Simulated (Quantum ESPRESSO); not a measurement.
# CaF2 (Fluorite): potentials for phonons, part 2 of 3

Wanted: the same phonon run on CaF2 (Fluorite) at several levels.

Quantum ESPRESSO 7.5; DFT LDA, scalar-relativistic, plane waves, PseudoDojo norm-conserving pseudopotentials.

So far. Step 2 (A probe with smearing): A gap of 6.9 eV opens on this mesh, so the crystal is taken as an insulator; the start stands at -6.8 GPa. Step 4 (Self-consistent run for the response): The cell stands at -0.011 GPa, close enough for phonons. The relaxed cell has a = 5.320 Å (conventional setting).

## (5) Linear response at Γ

At q = 0 one unit cell holds all displacements; symmetry groups them into irreducible representations that are solved one by one. The response to a field gives ε∞ and the Born charges, which polar modes need.

File ph.in:

```
phonons
 &inputph
    prefix='x',
    outdir='./tmp',
    fildyn='g.dyn',
    tr2_ph=1.0d-18,
    epsil=.true.,
 /
0.000000000000 0.000000000000 0.000000000000
```

Run with:

```
$ OMP_NUM_THREADS=1 mpirun -n 4 ph.x -nk 4 -in ph.in > ph.out
```

Output:

```text
[banners, grids, parts of the stress and lines that vanish by symmetry left out]
[banner, memory and clock lines left out]
Program PHONON v.7.5

     ./tmp/x.save/

     IMPORTANT: XC functional enforced from input :
     Exchange-correlation= PW
                           (   1   4   0   0   0   0   0)
     Any further DFT definition will be discarded
     Please, verify this is what you really want

     G-vector sticks info

     Reading collected, re-writing distributed wavefunctions in ./tmp/

     Number and degeneracy of irreps per q-point
       N         xq(1)         xq(2)         xq(3)   N irreps
       1   0.000000000   0.000000000   0.000000000       3
        3   3   3

     Calculation of q =    0.0000000   0.0000000   0.0000000

     phonons

     bravais-lattice index     =            0
     lattice parameter (alat)  =       7.1094  a.u.
     unit-cell volume          =     254.0825 (a.u.)^3
     number of atoms/cell      =            3
     number of atomic types    =            2
     kinetic-energy cut-off    =      84.0000  Ry
     charge density cut-off    =     336.0000  Ry
     convergence threshold     =      1.0E-18
     beta                      =       0.7000
     number of iterations used =            4
     Exchange-correlation= PW
                           (   1   4   0   0   0   0   0)

     celldm(1)=    7.10935  celldm(2)=    0.00000  celldm(3)=    0.00000
     celldm(4)=    0.00000  celldm(5)=    0.00000  celldm(6)=    0.00000

     crystal axes: (cart. coord. in units of alat)
               a(1) = (  0.0000  0.7071  0.7071 )
               a(2) = (  0.7071  0.0000  0.7071 )
               a(3) = (  0.7071  0.7071  0.0000 )

     reciprocal axes: (cart. coord. in units 2 pi/alat)
               b(1) = ( -0.7071  0.7071  0.7071 )
               b(2) = (  0.7071 -0.7071  0.7071 )
               b(3) = (  0.7071  0.7071 -0.7071 )

     Atoms inside the unit cell:

     Cartesian axes

     site n.  atom      mass           positions (alat units)
        1  Ca     40.0780   tau(    1) = (    0.00000    0.00000    0.00000  )
        2  F      18.9984   tau(    2) = (    0.35355    0.35355    0.35355  )
        3  F      18.9984   tau(    3) = (    1.06066    1.06066    1.06066  )

     Computing dynamical matrix for
                    q = (   0.0000000   0.0000000   0.0000000 )

     49 Sym.Ops. (with q -> -q+G )

     G cutoff =  430.1693  (  26469 G-vectors)     FFT grid: ( 45, 45, 45)
     number of k points=    16
                       cart. coord. in units 2pi/alat
        k(    1) = (   0.0000000   0.0000000   0.0000000), wk =   0.0092593
        k(    2) = (   0.1178511   0.1178511  -0.1178511), wk =   0.0740741
        k(    3) = (   0.2357023   0.2357023  -0.2357023), wk =   0.0740741
        [... further k-points left out ...]

     PseudoPot. # 1 for Ca read from file:
     ./pseudo/Ca.upf
     Pseudo is Norm-conserving + core correction, Zval = 10.0
     Using radial grid of 1724 points,  6 beta functions with:
                l(1) =   0
                l(2) =   0
                l(3) =   1
                l(4) =   1
                l(5) =   2
                l(6) =   2

     PseudoPot. # 2 for F  read from file:
     ./pseudo/F.upf
     Pseudo is Norm-conserving + core correction, Zval =  7.0
     Using radial grid of  824 points,  5 beta functions with:
                l(1) =   0
                l(2) =   0
                l(3) =   1
                l(4) =   1
                l(5) =   2

     Mode symmetry, O_h (m-3m)  point group:

     Electric field:
     Dielectric constant
     Born effective charges as d Force / d E

     Atomic displacements:
     There are    3 irreducible representations

     Representation     1      3 modes -  To be done

     Representation     2      3 modes -  To be done

     Representation     3      3 modes -  To be done

     Alpha used in Ewald sum =   2.8000

     Electric Fields Calculation

      iter #   1   av.it.:   6.7
      thresh= 1.000E-02 alpha_mix =  0.700 |ddv_scf|^2 =  2.109E-08

      iter #   2   av.it.:  13.0
      thresh= 1.452E-05 alpha_mix =  0.700 |ddv_scf|^2 =  2.919E-09

      iter #   3   av.it.:  12.7
      thresh= 5.403E-06 alpha_mix =  0.700 |ddv_scf|^2 =  4.223E-11

      iter #   4   av.it.:  12.9
      thresh= 6.499E-07 alpha_mix =  0.700 |ddv_scf|^2 =  8.184E-13

      iter #   5   av.it.:  12.4
      thresh= 9.046E-08 alpha_mix =  0.700 |ddv_scf|^2 =  1.547E-14

      iter #   6   av.it.:  12.7
      thresh= 1.244E-08 alpha_mix =  0.700 |ddv_scf|^2 =  3.272E-17

      iter #   7   av.it.:  12.2
      thresh= 5.720E-10 alpha_mix =  0.700 |ddv_scf|^2 =  1.497E-18

      iter #   8   av.it.:  12.5
      thresh= 1.224E-10 alpha_mix =  0.700 |ddv_scf|^2 =  8.415E-21

     End of electric fields calculation

          Dielectric constant in cartesian axis

          (       2.364203051      -0.000000000      -0.000000000 )
          (      -0.000000000       2.364203051      -0.000000000 )
          (      -0.000000000      -0.000000000       2.364203051 )

          Effective charges (d Force / dE) in cartesian axis without acoustic sum rule applied (asr)

           atom    1  Ca    Mean Z*:        2.38211
      Ex  (        2.38211        0.00000        0.00000 )
      Ey  (        0.00000        2.38211       -0.00000 )
      Ez  (       -0.00000       -0.00000        2.38211 )
           atom    2  F     Mean Z*:       -1.19062
      Ex  (       -1.19062       -0.00000       -0.00000 )
      Ey  (       -0.00000       -1.19062       -0.00000 )
      Ez  (       -0.00000       -0.00000       -1.19062 )
           atom    3  F     Mean Z*:       -1.19062
      Ex  (       -1.19062       -0.00000       -0.00000 )
      Ey  (       -0.00000       -1.19062        0.00000 )
      Ez  (       -0.00000        0.00000       -1.19062 )

          Effective charges Sum: Mean:        0.00087
              0.00087       -0.00000       -0.00000
             -0.00000        0.00087       -0.00000
             -0.00000       -0.00000        0.00087

          Effective charges (d Force / dE) in cartesian axis with asr applied:
           atom    1  Ca    Mean Z*:        2.38182
      E*x (        2.38182        0.00000        0.00000 )
      E*y (        0.00000        2.38182        0.00000 )
      E*z (        0.00000        0.00000        2.38182 )
           atom    2  F     Mean Z*:       -1.19091
      E*x (       -1.19091       -0.00000       -0.00000 )
      E*y (       -0.00000       -1.19091       -0.00000 )
      E*z (        0.00000       -0.00000       -1.19091 )
           atom    3  F     Mean Z*:       -1.19091
      E*x (       -1.19091       -0.00000       -0.00000 )
      E*y (        0.00000       -1.19091        0.00000 )
      E*z (       -0.00000        0.00000       -1.19091 )

     Representation #   1 modes #   1   2   3

     Self-consistent Calculation

      iter #   1   av.it.:   7.7
      thresh= 1.000E-02 alpha_mix =  0.700 |ddv_scf|^2 =  9.053E-07

      iter #   2   av.it.:  12.8
      thresh= 9.515E-05 alpha_mix =  0.700 |ddv_scf|^2 =  5.996E-09

      iter #   3   av.it.:  12.9
      thresh= 7.743E-06 alpha_mix =  0.700 |ddv_scf|^2 =  2.561E-11

      iter #   4   av.it.:  13.0
      thresh= 5.061E-07 alpha_mix =  0.700 |ddv_scf|^2 =  3.071E-13

      iter #   5   av.it.:  12.7
      thresh= 5.541E-08 alpha_mix =  0.700 |ddv_scf|^2 =  2.365E-16

      iter #   6   av.it.:  12.6
      thresh= 1.538E-09 alpha_mix =  0.700 |ddv_scf|^2 =  9.086E-18

[...]
End of self-consistent calculation

     Convergence has been achieved

     Representation #   2 modes #   4   5   6

     Self-consistent Calculation

[...]
End of self-consistent calculation

     Convergence has been achieved

     Representation #   3 modes #   7   8   9

     Self-consistent Calculation

      iter #   1   av.it.:   7.4
      thresh= 1.000E-02 alpha_mix =  0.700 |ddv_scf|^2 =  8.707E-07

      iter #   2   av.it.:  12.8
      thresh= 9.331E-05 alpha_mix =  0.700 |ddv_scf|^2 =  1.119E-07

      iter #   3   av.it.:  12.7
      thresh= 3.345E-05 alpha_mix =  0.700 |ddv_scf|^2 =  8.976E-10

      iter #   4   av.it.:  12.6
      thresh= 2.996E-06 alpha_mix =  0.700 |ddv_scf|^2 =  3.576E-12

      iter #   5   av.it.:  12.8
      thresh= 1.891E-07 alpha_mix =  0.700 |ddv_scf|^2 =  1.046E-14

      iter #   6   av.it.:  12.8
      thresh= 1.023E-08 alpha_mix =  0.700 |ddv_scf|^2 =  1.152E-16

      iter #   7   av.it.:  13.3
      thresh= 1.073E-09 alpha_mix =  0.700 |ddv_scf|^2 =  3.206E-19

     End of self-consistent calculation

     Convergence has been achieved

     Number of q in the star =    1
     List of q in the star:
          1   0.000000000   0.000000000   0.000000000

          Dielectric constant in cartesian axis

          (       2.364203051      -0.000000000      -0.000000000 )
          (      -0.000000000       2.364203051      -0.000000000 )
          (      -0.000000000      -0.000000000       2.364203051 )

          Effective charges (d Force / dE) in cartesian axis without acoustic sum rule applied (asr)

           atom    1  Ca    Mean Z*:        2.38211
      Ex  (        2.38211        0.00000        0.00000 )
      Ey  (        0.00000        2.38211       -0.00000 )
      Ez  (       -0.00000       -0.00000        2.38211 )
           atom    2  F     Mean Z*:       -1.19062
      Ex  (       -1.19062       -0.00000       -0.00000 )
      Ey  (       -0.00000       -1.19062       -0.00000 )
      Ez  (       -0.00000       -0.00000       -1.19062 )
           atom    3  F     Mean Z*:       -1.19062
      Ex  (       -1.19062       -0.00000       -0.00000 )
      Ey  (       -0.00000       -1.19062        0.00000 )
      Ez  (       -0.00000        0.00000       -1.19062 )

          Effective charges Sum: Mean:        0.00087
              0.00087       -0.00000       -0.00000
             -0.00000        0.00087       -0.00000
             -0.00000       -0.00000        0.00087

          Effective charges (d Force / dE) in cartesian axis with asr applied:
           atom    1  Ca    Mean Z*:        2.38182
      E*x (        2.38182        0.00000        0.00000 )
      E*y (        0.00000        2.38182        0.00000 )
      E*z (        0.00000        0.00000        2.38182 )
           atom    2  F     Mean Z*:       -1.19091
      E*x (       -1.19091       -0.00000       -0.00000 )
      E*y (       -0.00000       -1.19091       -0.00000 )
      E*z (        0.00000       -0.00000       -1.19091 )
           atom    3  F     Mean Z*:       -1.19091
      E*x (       -1.19091       -0.00000       -0.00000 )
      E*y (        0.00000       -1.19091        0.00000 )
      E*z (       -0.00000        0.00000       -1.19091 )

     Diagonalizing the dynamical matrix

     q = (    0.000000000   0.000000000   0.000000000 )

 **************************************************************************
     freq (    1) =      -0.078178 [THz] =      -2.607729 [cm-1]
     freq (    2) =      -0.078178 [THz] =      -2.607729 [cm-1]
     freq (    3) =      -0.078178 [THz] =      -2.607729 [cm-1]
     freq (    4) =       8.358809 [THz] =     278.819848 [cm-1]
     freq (    5) =       8.358809 [THz] =     278.819848 [cm-1]
     freq (    6) =       8.358809 [THz] =     278.819848 [cm-1]
     freq (    7) =      10.180154 [THz] =     339.573384 [cm-1]
     freq (    8) =      10.180154 [THz] =     339.573384 [cm-1]
     freq (    9) =      10.180154 [THz] =     339.573384 [cm-1]
 **************************************************************************

     Mode symmetry, O_h (m-3m)  point group:

     freq (   1-   3) =         -2.6  [cm-1]   --> T_1u G_15  G_4- I
     freq (   4-   6) =        278.8  [cm-1]   --> T_1u G_15  G_4- I
     freq (   7-   9) =        339.6  [cm-1]   --> T_2g G_25' G_5+ R
```

Wall time 69 s (4 MPI ranks of Intel Xeon 6975P-C (Granite Rapids), shared host); 4.6 min of CPU time.

This step gave:

* miss of the charge sum rule: 8.70e-4 e
* largest acoustic frequency at the zone centre before the sum rule: -2.61 cm⁻¹
* highest optical zone-centre mode (no LO-TO term): 339.6 cm⁻¹
* lowest optical zone-centre mode: 278.8 cm⁻¹
* mean high-frequency dielectric constant: 2.364
* largest Born charge in size (third of the trace): 2.382 e

Born charge (rows field, columns displacement), before the sum rule (e), principal values of the symmetric part by kind of site:

| atom | atoms with these values | low | middle | high | mean |
| --- | --- | --- | --- | --- | --- |
| Ca1 | 1 | 2.38 | 2.38 | 2.38 | 2.38 |
| F2 | 2 | -1.19 | -1.19 | -1.19 | -1.19 |

In full for F2:

```
-1.19  0.00  0.00
 0.00 -1.19  0.00
 0.00  0.00 -1.19
```

High-frequency dielectric tensor:

```
2.36 0.00 0.00
0.00 2.36 0.00
0.00 0.00 2.36
```

The acoustic modes at Γ come out as far as 2.6 cm⁻¹ from zero, where they should vanish, a small numerical error; the Born charges miss their sum rule by 8.7e-4 e, which is good.

## (6) Zone-centre analysis

A rigid shift of the crystal must cost nothing, but grids and finite bases break this; the acoustic sum rule is imposed before the matrix is diagonalised again. With Born charges the intensities follow, and the static dielectric tensor.

File dynmat.in:

```
 &input
    fildyn='g.dyn',
    asr='simple',
    fileig='dynmat.eig',
    lperm=.true.,
 /
```

Run with:

```
$ dynmat.x -in dynmat.in > dynmat.out
```

Output:

```text
[banner, memory and clock lines left out]
Program DYNMAT v.7.5

     Reading Dynamical Matrix from file g.dyn
     ...Force constants read
     ...epsilon and Z* read
     A direction for q was not specified:TO-LO splitting will be absent

     Polarizability (A^3 units)
     multiply by 0.687411 for Clausius-Mossotti correction
         4.087402   -0.000000   -0.000000
        -0.000000    4.087402   -0.000000
        -0.000000   -0.000000    4.087402

     IR activities are in (D/A)^2/amu units

# mode   [cm-1]    [THz]      IR
    1     -0.00   -0.0000    0.0000
    2     -0.00   -0.0000    0.0000
    3      0.00    0.0000    0.0000
    4    278.83    8.3592    6.7103
    5    278.83    8.3592    6.7103
    6    278.83    8.3592    6.7103
    7    339.59   10.1806    0.0000
    8    339.59   10.1806    0.0000
    9    339.59   10.1806    0.0000

Electronic dielectric permittivity tensor (relative, adimensional)
         2.364203   -0.000000   -0.000000
        -0.000000    2.364203   -0.000000
        -0.000000   -0.000000    2.364203

 ... with zone-center polar mode contributions
         7.253353   -0.000000    0.000000
        -0.000000    7.253353   -0.000000
         0.000000   -0.000000    7.253353

[end of the log left out, with the tail of the file of modes that dynmat.x writes under the same name]
```

It took 0.67 s on 1 thread.

Numbers from this step:

- mean static dielectric constant: 7.253

Unit eigenvectors of the mass-weighted matrix after the sum rule; no LO-TO term. Modes at Γ, with each element's share of the kinetic energy:

| mode | frequency (cm⁻¹) | symmetry | Ca % | F % |
| --- | --- | --- | --- | --- |
| 1 | 0.0 | acoustic | 51 | 49 |
| 2 | 0.0 | acoustic | 51 | 49 |
| 3 | 0.0 | acoustic | 51 | 49 |
| 4 | 278.8 | T1u | 49 | 51 |
| 5 | 278.8 | T1u | 49 | 51 |
| 6 | 278.8 | T1u | 49 | 51 |
| 7 | 339.6 | T2g | 0 | 100 |
| 8 | 339.6 | T2g | 0 | 100 |
| 9 | 339.6 | T2g | 0 | 100 |

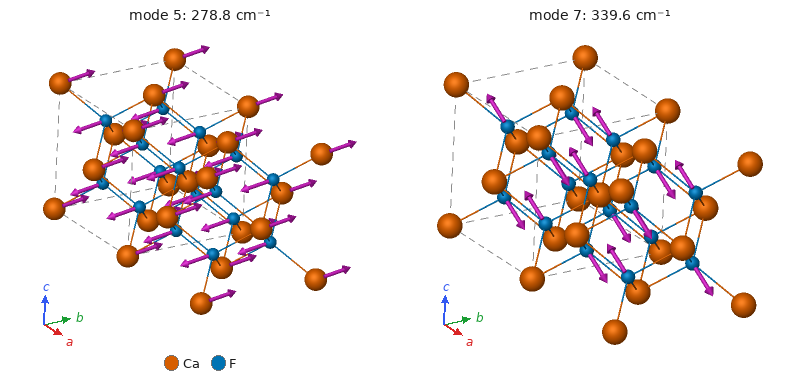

Displacement patterns of modes 5 and 7 at Γ; arrows are exaggerated. 2×1×1 conventional cells are drawn. Some periodic images of atoms are drawn too.

Degenerate modes summed, no LO-TO term. Lines of the infrared spectrum (strongest = 100):

| position (cm⁻¹) | lines merged | label | IR intensity, relative |
| --- | --- | --- | --- |
| 279 | 3 | T1u | 100 |
| 340 | 3 | T2g | 0.0 |

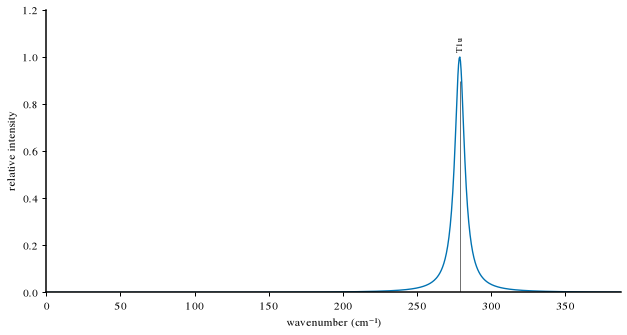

The infrared spectrum, broadened with Lorentzians of width 8 cm⁻¹; bars mark the lines.

Static dielectric tensor (ions relaxed, fixed cell):

```
7.25 0.00 0.00
0.00 7.25 0.00
0.00 0.00 7.25
```

The rule moves no optical mode by more than 0.1 cm⁻¹.

## (7) Modes along a direction of q (1 0 0)

A longitudinal polar mode sets up a macroscopic field that stiffens it; the term hangs on the direction from which q goes to zero.

File dynmat.in:

```
 &input
    fildyn='g.dyn',
    asr='simple',
    fileig='dynmat.eig',
    q(1)=1.0,
    q(2)=0.0,
    q(3)=0.0,
 /
```

Run with:

```
$ dynmat.x -in dynmat.in > dynmat.out
```

Output:

```text
[banner, memory and clock lines left out]
Program DYNMAT v.7.5

     Reading Dynamical Matrix from file g.dyn
     ...Force constants read
     ...epsilon and Z* read

     Polarizability (A^3 units)
     multiply by 0.687411 for Clausius-Mossotti correction
         4.087402   -0.000000   -0.000000
        -0.000000    4.087402   -0.000000
        -0.000000   -0.000000    4.087402

     IR activities are in (D/A)^2/amu units

# mode   [cm-1]    [THz]      IR
    1     -0.00   -0.0000    0.0000
    2     -0.00   -0.0000    0.0000
    3      0.00    0.0000    0.0000
    4    278.83    8.3592    6.7103
    5    278.83    8.3592    6.7103
    6    339.59   10.1806    0.0000
    7    339.59   10.1806    0.0000
    8    339.59   10.1806    0.0000
    9    488.39   14.6417    6.7103

[end of the log left out, with the tail of the file of modes that dynmat.x writes under the same name]
```

The job ended after 0.63 s (1 thread).

Read from the output:

| Property | Result |
| --- | --- |
| highest mode moved by the LO-TO term | 488.4 cm⁻¹ |

Zone-centre frequencies as printed; negative means imaginary. Modes:

| mode | frequency (cm⁻¹) |
| --- | --- |
| 1 | 0 |
| 2 | 0 |
| 3 | 0 |
| 4 | 278.8 |
| 5 | 278.8 |
| 6 | 339.6 |
| 7 | 339.6 |
| 8 | 339.6 |
| 9 | 488.4 |

The field moves one mode, from 279 to 488 cm⁻¹; the others stay.

[end of part 2 of 3]

[Host names and launcher messages were left out of these logs when they were recorded.]

[Logs are printed without paths, hosts, clocks, repeated set-up lines and the standing remarks that a program may print on its own settings, such as how far it seeks lower states.]

[Hosts, paths, dates, database ids (printed as entryN), source tags and the programs' standing remarks are cut or masked in the printed files.]
